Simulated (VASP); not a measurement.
Molecular dynamics, with input and output: P (part 1 of 3)

The run: molecular dynamics of P (P-1, 2 atoms in the cell). Method and program: Kohn-Sham DFT of a periodic cell, revPBE, VASP PAW PBE potentials, recommended, spin-polarised (VASP 6.6.1).

The structure derives from a Materials Project entry. It belongs to a series of runs on one base structure; here: cell strained at random at fixed volume.

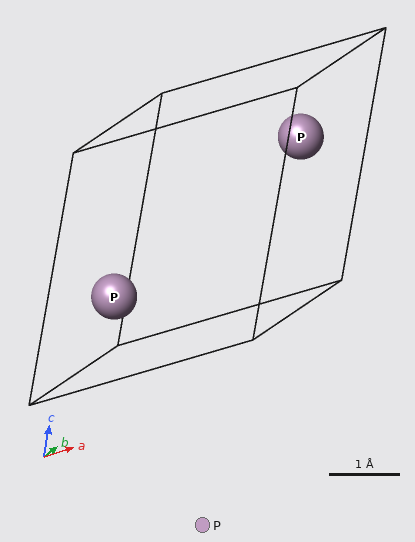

Figure 1. The input geometry (ball-and-stick view of the reduced cell, seen slightly off an axis).

### INCAR
```
SYSTEM = P
  ALGO = Normal
  EDIFF = 1E-5
  ENCUT = 520
  GGA = RE
  IBRION = 0
  ISIF = 2
  ISMEAR = 0
  ISPIN = 2
  ISYM = 0
  LANGEVIN_GAMMA = 10
  LASPH = .TRUE.
  LCHARG = .TRUE.
  LORBIT = 11
  LREAL = .FALSE.
  LWAVE = .FALSE.
  MAGMOM = 0.5 -0.5
  MDALGO = 3
  NELM = 150
  NELMIN = 4
  NSW = 20
  POTIM = 2.0
  PREC = Accurate
  RANDOM_SEED = 2391 0 0
  SIGMA = 0.05
  TEBEG = 900.0
  TEEND = 900.0
```

### KPOINTS
```
k-points
0
G
  6 6 6
  0 0 0
```

### POSCAR
```
P
1.0
    1.7253850000      0.9940990000      3.1749990000
   -1.7319870000      0.9493470000      3.1928860000
   -0.0420570000     -1.9602900000      3.1893050000
P
2
Direct
    0.7729197500      0.7729197500      0.7729197500
    0.2270802500      0.2270802500      0.2270802500
```

Machine: 1 thread of AMD EPYC (Zen 5), 450 GiB of memory available, shared host.

Run as:
```bash
cat potpaw_PBE.64/P/POTCAR > POTCAR
mpirun -np 1 vasp_std > vasp.out
```

### OSZICAR
```
N       E                     dE             d eps       ncg     rms          rms(c)
DAV:   1     0.239691723932E+02    0.23969E+02   -0.47345E+03  4032   0.962E+02
DAV:   2    -0.902849729966E+01   -0.32998E+02   -0.32007E+02  6114   0.128E+02
DAV:   3    -0.998156283604E+01   -0.95307E+00   -0.94478E+00  5088   0.236E+01
DAV:   4    -0.998861135870E+01   -0.70485E-02   -0.70442E-02  5753   0.208E+00
DAV:   5    -0.998864397824E+01   -0.32620E-04   -0.32617E-04  5195   0.109E-01    0.776E+00
DAV:   6    -0.100202618171E+02   -0.31618E-01   -0.18523E-01  5452   0.242E+00    0.458E+00
DAV:   7    -0.100114081577E+02    0.88537E-02   -0.54272E-02  4753   0.170E+00    0.704E-01
DAV:   8    -0.100156410245E+02   -0.42329E-02   -0.10917E-02  4317   0.857E-01    0.133E-01
DAV:   9    -0.100158358142E+02   -0.19479E-03   -0.97068E-04  5383   0.211E-01    0.780E-02
DAV:  10    -0.100159103240E+02   -0.74510E-04   -0.14639E-04  4728   0.972E-02    0.567E-02
DAV:  11    -0.100159444664E+02   -0.34142E-04   -0.19886E-05  4311   0.359E-02    0.186E-02
DAV:  12    -0.100159535680E+02   -0.91016E-05   -0.11795E-05  3552   0.294E-02
      1 T=   796. E= -.98101430E+01 F= -.10015954E+02 E0= -.10015713E+02  EK= 0.20581E+00 SP= 0.00E+00 SK= 0.00E+00 mag=      0.000
       N       E                     dE             d eps       ncg     rms          rms(c)
DAV:   1    -0.100147256282E+02    0.12188E-02   -0.23262E-01  4091   0.318E+00    0.201E-01
DAV:   2    -0.100154337432E+02   -0.70812E-03   -0.75041E-03  5856   0.779E-01    0.616E-02
DAV:   3    -0.100154149083E+02    0.18835E-04   -0.54404E-05  4898   0.577E-02    0.330E-02
DAV:   4    -0.100154142399E+02    0.66839E-06   -0.28961E-05  4073   0.376E-02
      2 T=   745. E= -.98227858E+01 F= -.10015414E+02 E0= -.10015242E+02  EK= 0.19263E+00 SP= 0.00E+00 SK= 0.00E+00 mag=      0.000
       N       E                     dE             d eps       ncg     rms          rms(c)
DAV:   1    -0.100115355761E+02    0.38793E-02   -0.66096E-02  4166   0.148E+00    0.611E-02
DAV:   2    -0.100117309626E+02   -0.19539E-03   -0.21114E-03  4542   0.362E-01    0.305E-02
DAV:   3    -0.100117303265E+02    0.63606E-06   -0.17893E-05  5376   0.424E-02    0.180E-02
DAV:   4    -0.100117295618E+02    0.76477E-06   -0.58852E-06  2319   0.161E-02
      3 T=   757. E= -.98160151E+01 F= -.10011730E+02 E0= -.10011557E+02  EK= 0.19571E+00 SP= 0.00E+00 SK= 0.00E+00 mag=      0.000
       N       E                     dE             d eps       ncg     rms          rms(c)
DAV:   1    -0.100029187059E+02    0.88116E-02   -0.76340E-02  4194   0.169E+00    0.787E-02
DAV:   2    -0.100032054446E+02   -0.28674E-03   -0.29940E-03  4709   0.453E-01    0.307E-02
DAV:   3    -0.100032010659E+02    0.43787E-05   -0.24324E-05  5543   0.466E-02    0.193E-02
DAV:   4    -0.100031992700E+02    0.17959E-05   -0.13804E-05  2413   0.245E-02
      4 T=   664. E= -.98315207E+01 F= -.10003199E+02 E0= -.10003018E+02  EK= 0.17168E+00 SP= 0.00E+00 SK= 0.00E+00 mag=     -0.000
       N       E                     dE             d eps       ncg     rms          rms(c)
DAV:   1    -0.999151771843E+01    0.11683E-01   -0.46949E-02  4234   0.123E+00    0.403E-02
DAV:   2    -0.999158469392E+01   -0.66975E-04   -0.78565E-04  4386   0.226E-01    0.200E-02
DAV:   3    -0.999158345782E+01    0.12361E-05   -0.95768E-06  4089   0.295E-02    0.107E-02
DAV:   4    -0.999158315576E+01    0.30206E-06   -0.37945E-06  2164   0.140E-02
      5 T=   567. E= -.98450309E+01 F= -.99915832E+01 E0= -.99914939E+01  EK= 0.14655E+00 SP= 0.00E+00 SK= 0.00E+00 mag=      0.000
       N       E                     dE             d eps       ncg     rms          rms(c)
DAV:   1    -0.997593564719E+01    0.15648E-01   -0.58634E-02  4114   0.150E+00    0.899E-02
DAV:   2    -0.997619465206E+01   -0.25900E-03   -0.26821E-03  4617   0.434E-01    0.298E-02
DAV:   3    -0.997619302677E+01    0.16253E-05   -0.19768E-05  5726   0.430E-02    0.197E-02
DAV:   4    -0.997619271506E+01    0.31171E-06   -0.98571E-06  2362   0.210E-02
      6 T=   524. E= -.98406666E+01 F= -.99761927E+01 E0= -.99759940E+01  EK= 0.13553E+00 SP= 0.00E+00 SK= 0.00E+00 mag=      0.000
       N       E                     dE             d eps       ncg     rms          rms(c)
DAV:   1    -0.996202204801E+01    0.14171E-01   -0.46772E-02  4190   0.119E+00    0.542E-02
DAV:   2    -0.996218849762E+01   -0.16645E-03   -0.18638E-03  4698   0.359E-01    0.440E-02
DAV:   3    -0.996218820671E+01    0.29091E-06   -0.14466E-05  5525   0.362E-02    0.308E-02
DAV:   4    -0.996218650931E+01    0.16974E-05   -0.36257E-06  2249   0.132E-02
      7 T=   483. E= -.98374478E+01 F= -.99621865E+01 E0= -.99620022E+01  EK= 0.12474E+00 SP= 0.00E+00 SK= 0.00E+00 mag=     -0.000
       N       E                     dE             d eps       ncg     rms          rms(c)
DAV:   1    -0.994901738371E+01    0.13171E-01   -0.38899E-02  4169   0.993E-01    0.280E-02
DAV:   2    -0.994909985733E+01   -0.82474E-04   -0.90178E-04  4262   0.228E-01    0.169E-02
DAV:   3    -0.994909879402E+01    0.10633E-05   -0.88770E-06  4422   0.294E-02    0.106E-02
DAV:   4    -0.994909799165E+01    0.80236E-06   -0.44964E-06  2113   0.143E-02
      8 T=   418. E= -.98410674E+01 F= -.99490980E+01 E0= -.99488849E+01  EK= 0.10803E+00 SP= 0.00E+00 SK= 0.00E+00 mag=      0.000
       N       E                     dE             d eps       ncg     rms          rms(c)
DAV:   1    -0.994272082546E+01    0.63780E-02   -0.41881E-02  4050   0.116E+00    0.489E-02
DAV:   2    -0.994287919411E+01   -0.15837E-03   -0.17424E-03  4881   0.343E-01    0.336E-02
DAV:   3    -0.994287843438E+01    0.75973E-06   -0.12194E-05  5424   0.330E-02    0.223E-02
DAV:   4    -0.994287746199E+01    0.97239E-06   -0.50730E-06  2239   0.154E-02
      9 T=   428. E= -.98321344E+01 F= -.99428775E+01 E0= -.99426143E+01  EK= 0.11074E+00 SP= 0.00E+00 SK= 0.00E+00 mag=      0.000
       N       E                     dE             d eps       ncg     rms          rms(c)
DAV:   1    -0.993417298711E+01    0.87054E-02   -0.35282E-02  4105   0.891E-01    0.267E-02
DAV:   2    -0.993420958612E+01   -0.36599E-04   -0.39665E-04  4199   0.158E-01    0.149E-02
DAV:   3    -0.993420864887E+01    0.93725E-06   -0.44549E-06  3208   0.209E-02    0.931E-03
DAV:   4    -0.993420806490E+01    0.58397E-06   -0.32722E-06  2081   0.125E-02
     10 T=   400. E= -.98308714E+01 F= -.99342081E+01 E0= -.99339005E+01  EK= 0.10334E+00 SP= 0.00E+00 SK= 0.00E+00 mag=     -0.000
       N       E                     dE             d eps       ncg     rms          rms(c)
DAV:   1    -0.992880100662E+01    0.54076E-02   -0.28056E-02  4040   0.878E-01    0.320E-02
DAV:   2    -0.992888281473E+01   -0.81808E-04   -0.86991E-04  4547   0.235E-01    0.174E-02
DAV:   3    -0.992888217352E+01    0.64122E-06   -0.64126E-06  4208   0.254E-02    0.115E-02
DAV:   4    -0.992888140053E+01    0.77299E-06   -0.34614E-06  2083   0.125E-02
     11 T=   302. E= -.98507566E+01 F= -.99288814E+01 E0= -.99286053E+01  EK= 0.78125E-01 SP= 0.00E+00 SK= 0.00E+00 mag=     -0.000
       N       E                     dE             d eps       ncg     rms          rms(c)
DAV:   1    -0.992696650181E+01    0.19157E-02   -0.22204E-02  4100   0.768E-01    0.336E-02
DAV:   2    -0.992704650014E+01   -0.79998E-04   -0.85632E-04  4799   0.231E-01    0.234E-02
DAV:   3    -0.992704562429E+01    0.87585E-06   -0.67007E-06  4180   0.245E-02    0.157E-02
DAV:   4    -0.992704511147E+01    0.51282E-06   -0.40944E-06  2101   0.138E-02
     12 T=   215. E= -.98713674E+01 F= -.99270451E+01 E0= -.99267793E+01  EK= 0.55678E-01 SP= 0.00E+00 SK= 0.00E+00 mag=     -0.000
       N       E                     dE             d eps       ncg     rms          rms(c)
DAV:   1    -0.992683900688E+01    0.20662E-03   -0.13229E-02  4045   0.616E-01    0.250E-02
DAV:   2    -0.992688188226E+01   -0.42875E-04   -0.46811E-04  4388   0.171E-01    0.116E-02
DAV:   3    -0.992688142075E+01    0.46151E-06   -0.35692E-06  3498   0.195E-02    0.755E-03
DAV:   4    -0.992688088086E+01    0.53989E-06   -0.15504E-06  2050   0.899E-03
     13 T=   191. E= -.98775104E+01 F= -.99268809E+01 E0= -.99266279E+01  EK= 0.49371E-01 SP= 0.00E+00 SK= 0.00E+00 mag=     -0.000
       N       E                     dE             d eps       ncg     rms          rms(c)
DAV:   1    -0.993517616487E+01   -0.82947E-02   -0.29234E-02  4154   0.101E+00    0.736E-02
DAV:   2    -0.993529651412E+01   -0.12035E-03   -0.12920E-03  4823   0.303E-01    0.287E-02
DAV:   3    -0.993529048756E+01    0.60266E-05   -0.14406E-05  5145   0.324E-02    0.166E-02
DAV:   4    -0.993528862927E+01    0.18583E-05   -0.78305E-06  2196   0.198E-02
     14 T=   237. E= -.98739018E+01 F= -.99352886E+01 E0= -.99350491E+01  EK= 0.61387E-01 SP= 0.00E+00 SK= 0.00E+00 mag=     -0.000
       N       E                     dE             d eps       ncg     rms          rms(c)
DAV:   1    -0.994926517660E+01   -0.13975E-01   -0.27903E-02  4102   0.982E-01    0.401E-02
DAV:   2    -0.994935343296E+01   -0.88256E-04   -0.91831E-04  4722   0.258E-01    0.189E-02
DAV:   3    -0.994935188908E+01    0.15439E-05   -0.70821E-06  4655   0.248E-02    0.114E-02
DAV:   4    -0.994935132045E+01    0.56862E-06   -0.45226E-06  2157   0.143E-02
     15 T=   248. E= -.98852922E+01 F= -.99493513E+01 E0= -.99491146E+01  EK= 0.64059E-01 SP= 0.00E+00 SK= 0.00E+00 mag=      0.000
       N       E                     dE             d eps       ncg     rms          rms(c)
DAV:   1    -0.996414214998E+01   -0.14790E-01   -0.27741E-02  4094   0.101E+00    0.435E-02
DAV:   2    -0.996423558765E+01   -0.93438E-04   -0.10511E-03  4946   0.270E-01    0.202E-02
DAV:   3    -0.996423458314E+01    0.10045E-05   -0.76366E-06  4766   0.264E-02    0.132E-02
DAV:   4    -0.996423354990E+01    0.10332E-05   -0.24253E-06  2151   0.108E-02
     16 T=   308. E= -.98845247E+01 F= -.99642335E+01 E0= -.99640364E+01  EK= 0.79709E-01 SP= 0.00E+00 SK= 0.00E+00 mag=      0.000
       N       E                     dE             d eps       ncg     rms          rms(c)
DAV:   1    -0.998126068366E+01   -0.17026E-01   -0.56215E-02  4063   0.153E+00    0.726E-02
DAV:   2    -0.998150195693E+01   -0.24127E-03   -0.26190E-03  5078   0.428E-01    0.280E-02
DAV:   3    -0.998149915821E+01    0.27987E-05   -0.20971E-05  5318   0.407E-02    0.164E-02
DAV:   4    -0.998149861138E+01    0.54683E-06   -0.91145E-06  2418   0.208E-02
     17 T=   408. E= -.98759223E+01 F= -.99814986E+01 E0= -.99813442E+01  EK= 0.10558E+00 SP= 0.00E+00 SK= 0.00E+00 mag=     -0.000
       N       E                     dE             d eps       ncg     rms          rms(c)
DAV:   1    -0.999485621802E+01   -0.13357E-01   -0.56160E-02  4200   0.150E+00    0.687E-02
DAV:   2    -0.999510957855E+01   -0.25336E-03   -0.27343E-03  4854   0.427E-01    0.294E-02
DAV:   3    -0.999510816026E+01    0.14183E-05   -0.21529E-05  5394   0.447E-02    0.179E-02
DAV:   4    -0.999510770510E+01    0.45516E-06   -0.77932E-06  2376   0.193E-02
     18 T=   508. E= -.98637424E+01 F= -.99951077E+01 E0= -.99949598E+01  EK= 0.13137E+00 SP= 0.00E+00 SK= 0.00E+00 mag=     -0.000
       N       E                     dE             d eps       ncg     rms          rms(c)
DAV:   1    -0.100064022191E+02   -0.11294E-01   -0.53016E-02  4470   0.134E+00    0.464E-02
DAV:   2    -0.100064648416E+02   -0.62623E-04   -0.71898E-04  4181   0.226E-01    0.251E-02
DAV:   3    -0.100064638364E+02    0.10052E-05   -0.88433E-06  4088   0.280E-02    0.143E-02
DAV:   4    -0.100064637659E+02    0.70512E-07   -0.34823E-06  2195   0.131E-02
     19 T=   584. E= -.98553940E+01 F= -.10006464E+02 E0= -.10006288E+02  EK= 0.15107E+00 SP= 0.00E+00 SK= 0.00E+00 mag=      0.000
       N       E                     dE             d eps       ncg     rms          rms(c)
DAV:   1    -0.100134876551E+02   -0.70238E-02   -0.69586E-02  4264   0.158E+00    0.829E-02
DAV:   2    -0.100137470653E+02   -0.25941E-03   -0.30237E-03  4647   0.426E-01    0.440E-02
DAV:   3    -0.100137440381E+02    0.30273E-05   -0.29822E-05  5745   0.503E-02    0.258E-02
DAV:   4    -0.100137423347E+02    0.17033E-05   -0.97067E-06  2355   0.208E-02
     20 T=   627. E= -.98516906E+01 F= -.10013742E+02 E0= -.10013559E+02  EK= 0.16205E+00 SP= 0.00E+00 SK= 0.00E+00 mag=      0.000
```

### Parts of OUTCAR
```
SYSTEM = P
   EDIFF = 1E-5
   ENCUT = 520
   GGA = RE
   IBRION = 0
   ISIF = 2
   ISMEAR = 0
   ISPIN = 2
   ISYM = 0
   LASPH = .TRUE.
   LORBIT = 11
   LREAL = .FALSE.
   NELM = 150
   NELMIN = 4
   NSW = 20
   POTIM = 2.0
   PREC = Accurate
   TEBEG = 900.0

 ion  position               nearest neighbor table
   1  0.773  0.773  0.773-   2 2.27   2 2.27   2 2.33   2 2.81   2 2.81   2 2.87
   2  0.227  0.227  0.227-   1 2.27   1 2.27   1 2.33   1 2.81   1 2.81   1 2.87

IMPORTANT INFORMATION: All symmetrisations will be switched off!
NOSYMM: (Re-)initialisation of all symmetry stuff for point group C_1.

----------------------------------------------------------------------------------------

                                     Primitive cell

  volume of cell :      32.2875

  direct lattice vectors                    reciprocal lattice vectors
     1.725385000  0.994099000  3.174999000     0.287626801  0.166923974  0.106391868
    -1.731987000  0.949347000  3.192886000    -0.290961349  0.174566518  0.103459543
    -0.042057000 -1.960290000  3.189305000     0.004951427 -0.340937741  0.104057592

  length of vectors
     3.747773322  3.754405373  3.743817845     0.349159018  0.354733495  0.356498306

  position of ions in fractional coordinates (direct lattice)
     0.772919750  0.772919750  0.772919750
     0.227080250  0.227080250  0.227080250

  ion indices of the primitive-cell ions
   primitive index   ion index
                 1           1
                 2           2

----------------------------------------------------------------------------------------

 KPOINTS: k-points

Automatic generation of k-mesh.
 Grid dimensions read from file:
 generate k-points for:    6    6    6

 Generating k-lattice:

  Cartesian coordinates                     Fractional coordinates (reciprocal lattice)
     0.047937800  0.027820662  0.017731978     0.166666667 -0.000000000  0.000000000
    -0.048493558  0.029094420  0.017243257    -0.000000000  0.166666667  0.000000000
     0.000825238 -0.056822957  0.017342932     0.000000000  0.000000000  0.166666667

  Length of vectors
     0.058193170  0.059122249  0.059416384

  Shift w.r.t. Gamma in fractional coordinates (k-lattice)
     0.000000000  0.000000000  0.000000000

 Subroutine IBZKPT returns following result:
 ===========================================

 Found    112 irreducible k-points:

 Following reciprocal coordinates:
            Coordinates               Weight
  0.000000  0.000000  0.000000      1.000000
  0.166667 -0.000000  0.000000      2.000000
  0.333333 -0.000000  0.000000      2.000000
  0.500000  0.000000  0.000000      1.000000
 -0.000000  0.166667  0.000000      2.000000
  0.166667  0.166667  0.000000      2.000000
  0.333333  0.166667  0.000000      2.000000
  0.500000  0.166667  0.000000      2.000000
 -0.333333  0.166667  0.000000      2.000000
 -0.166667  0.166667 -0.000000      2.000000
 -0.000000  0.333333  0.000000      2.000000
  0.166667  0.333333 -0.000000      2.000000
  0.333333  0.333333 -0.000000      2.000000
  0.500000  0.333333  0.000000      2.000000
 -0.333333  0.333333  0.000000      2.000000
 -0.166667  0.333333  0.000000      2.000000
 -0.000000  0.500000  0.000000      1.000000
  0.166667  0.500000  0.000000      2.000000
  0.333333  0.500000  0.000000      2.000000
  0.500000  0.500000  0.000000      1.000000
  0.000000  0.000000  0.166667      2.000000
  0.166667 -0.000000  0.166667      2.000000
  0.333333  0.000000  0.166667      2.000000
  0.500000  0.000000  0.166667      2.000000
 [... further k-points ...]
```

The revPBE dynamics run behind this (2 atoms in its input) took 4.5 min of wall time on one MPI rank of AMD EPYC 9R45 (Zen 5). The machine was shared, so the time is rough.
